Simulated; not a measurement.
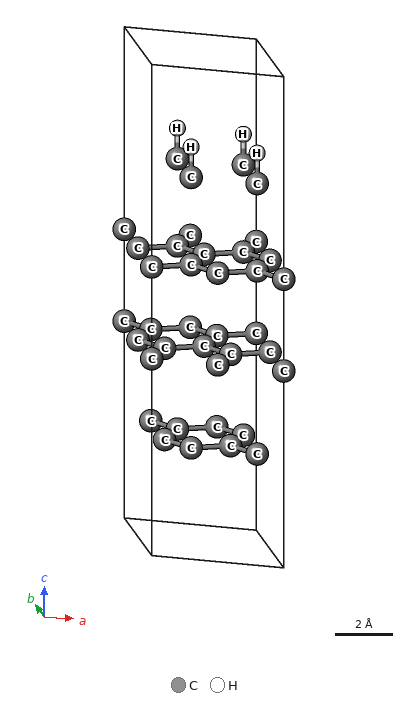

*The input geometry (ball-and-stick view of the 2 × 2 repeat of the cell, with the vacuum cut short, seen slightly off an axis).*

Near neighbours in the crystal (not all of them lie inside the picture): C has 3 C at 1.42 Å; C has 1 H at 1.12 Å; H has 1 C at 1.12 Å.

Single-point calculation of C7H (part 1 of 2)

System: C7H (slab, 8 atoms in the cell).
Method: DFT, PBE, dispersion d3bj, plane waves, PAW, spin-polarised.

The structure derives from an entry of the Crystallography Open Database.

## The input
```yaml
crystal:
  lattice:
    - [2.4650495083, 0.0, 0.0]
    - [-1.2325247542, 2.1347954958, 0.0]
    - [0.0, 0.0, 26.7987123419]
  atoms:
    - { symbol: C, position: [0.6666666667, 0.3333333333, 0.3171794186] }
    - { symbol: C, position: [0.3333333333, 0.6666666667, 0.3172394963] }
    - { symbol: C, position: [0.3333333333, 0.6666666667, 0.4425219149] }
    - { symbol: C, position: [0.0, 0.0, 0.4425797302] }
    - { symbol: C, position: [0.0, 0.0, 0.5686532274] }
    - { symbol: C, position: [0.6666666667, 0.3333333333, 0.5687295521] }
    - { symbol: C, position: [0.6666666667, 0.3333333333, 0.6885798369], spin: 1.0 }
    - { symbol: H, position: [0.6666666667, 0.3333333333, 0.7304443194] }
basis:
  ecutwfc: 420
kpoints:
  mp_grid: { grid: [12, 12, 1], shift: [0.5, 0.5, 0.0] }
hamiltonian:
  xc: pbe
  dispersion: d3bj
scf:
  occupations: { method: fermi_dirac, width: 0.025 }
output:
  forces: true
  eigenvalues: true
magnetization:
  spin_polarized: true
efield:
  axis: 3
  dipole_correction: true
  ramp_width: 0.04
```

Run as:
```bash
dft run input.yaml --threads 1 --pin off --max-ram 2560MiB --backend cpu --events-out ev --progress --plain --runs-dir out
```

## Output
```
Warning: crystal.symmetry: narrowed to the stabiliser of the k-point mesh — unitary ops 6 → 2; excluded 4 operations that carry a point of the 12×12×1 mesh (shift [0.5, 0.5, 0]) off the mesh (the run samples exactly the mesh kpoints.mp_grid names, as under crystal.symmetry.detect: false, and its converged state has the mesh's symmetry, not the crystal's; ε∞, the Born charges and the force constants of a linear response (`dielectric:` by the response, `phonons.method: dfpt`) are averaged over those of the crystal's operations that the state keeps within a tolerance, where `mesh_tensors`, `unaveraged_element` or `gamma_mean_max_change_ev_ang2` stands beside them; a row that `dielectric.field_direction` solves alone is averaged likewise, with nothing beside; a Γ-centred mesh of equal divisions is mapped onto itself by every operation and keeps the whole group, as does a half-shifted one under kpoints.further_shifts: images)
Engine: dft, aarch64-unknown-linux-gnu
Pseudopotentials: kind: paw
Pseudopotential: C, paw, valence charge 4, recommended cutoff 420 eV (normal), C.paw
Pseudopotential: H, paw, valence charge 1, recommended cutoff 420 eV (normal), H.paw
Functional definition: PBE
  parameter kappa = 0.804
  parameter beta = 0.06672455060314922
  exchange = pbe_x(kappa = kappa, mu = beta*pi^2/3)
  correlation = pbe_c(beta = beta)
Crystal: 8 atoms, lattice volume = 141.025 Å³
Basis set: ecut = 420 eV, 2675 PW (Γ), exchange–correlation on 36×36×360 points (8 copies of the dense FFT grid, shifted against one another)
Bands: 23, of which v1, the nominal top of the filled ones, is band 15 counted from 1 (14 counted from 0)
Symmetry: 2 space group operations
k-points: 42 of 144 (time reversal used)
Non-local potential: C, projectors of the file, l = 0: 2, l = 1: 2, l = 2: 1
Non-local potential: H, projectors of the file, l = 0: 2, l = 1: 1
PAW form: soft (Blöchl's): semilocal exchange-correlation on the pseudo side does not see the compensation charge
PAW one-centre angular grid: C, 110 points (default); XC on 64 Gauss nodes
PAW one-centre angular grid: H, 110 points (default); XC on 64 Gauss nodes
Starting moments: Σ|m| = 1 μB on 1 of 8 sites
Initial wavefunctions: pseudopotential atomic-orbital guess
Functional: x = pbe(κ = 0.804, μ = 0.2195149727645171), c = pbe(β = 0.06672455060314922)
```

Timing: the run behind this (8 atoms in its input) took 52 s of wall time on one thread of Arm Neoverse V2, with a peak memory of 0.49 GiB. The host was shared, and the program was a development build.
